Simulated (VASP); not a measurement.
# In₂Au: electron bands

In₂Au in the cubic space group Fm3̄m, a = 6.502 Å. The plot shows bands taken from an LDA calculation by VASP (8 × 8 × 8 k-points). Zero is the Fermi level.

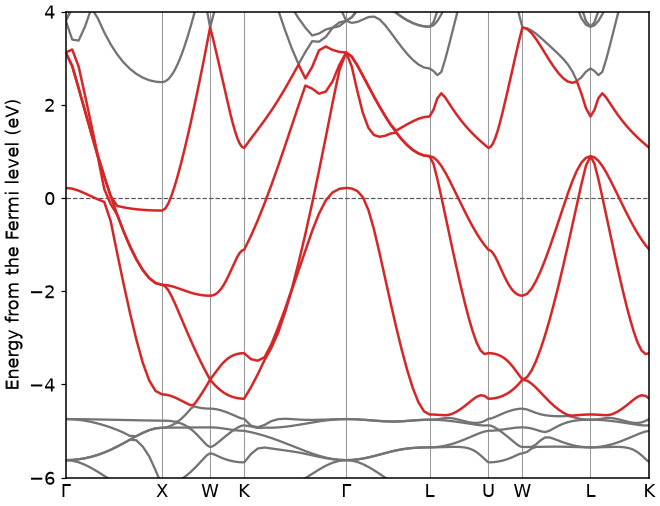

There is no gap: four bands pass through the Fermi level on the path. The lowest of them runs from −4.67 eV between L and W (about 27 % of the way from L) to 0.22 eV at Γ. Another, higher up, runs from −3.90 eV at W to 3.12 eV at Γ. Spin–orbit coupling is left out; with Au and In in the crystal it would split and shift some of these bands, gaps included.

Cost of the run (VASP, SCF and bands, LDA, In2Au, 3 atoms, k-mesh 8×8×8, cutoff 400 eV): 30 s of wall time on 4 MPI ranks of Intel Xeon Platinum 8559C (Emerald Rapids), shared host.
